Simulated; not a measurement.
# GdZn₂: which moments are parallel?

GdZn₂ (space group Imma, No. 74). Collinear spins, PBEsol+U. Red arrows stand for moments up, blue ones for moments down; the arrows' direction in space is only a way to draw them. Other atoms are drawn small. Thin lines mark a cell that repeats in the calculation.

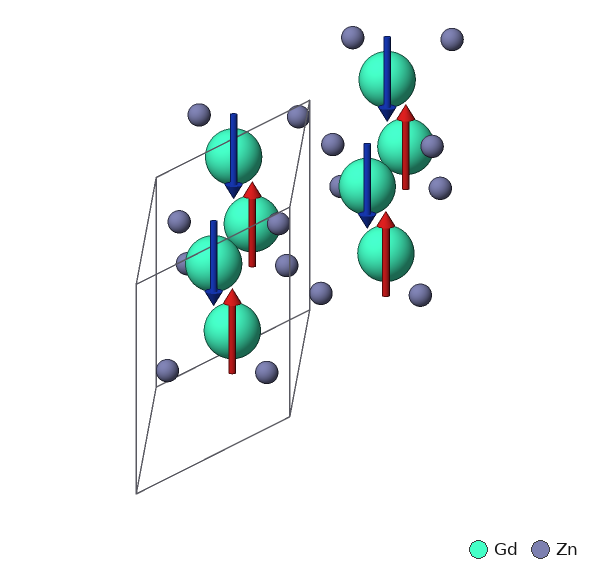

The Gd atoms carry 7.14 μB each, as the program attributes them to the atoms. Counted once each, as many moments point up as down, so the order is antiferromagnetic; the picture shows some atoms more than once. Seen from any one Gd atom, both Gd at 3.60 Å are antiparallel; both Gd at 3.99 Å are antiparallel; both Gd at 4.47 Å are parallel. Whether this order is the lowest in energy takes runs of other orders to tell.

The run (SCF, PBEsol+U, spin-polarised, GdZn2, 6 atoms, k-mesh 10×10×10, cutoff 420 eV) took 74 s on 8 threads of Arm Neoverse V1, shared host.
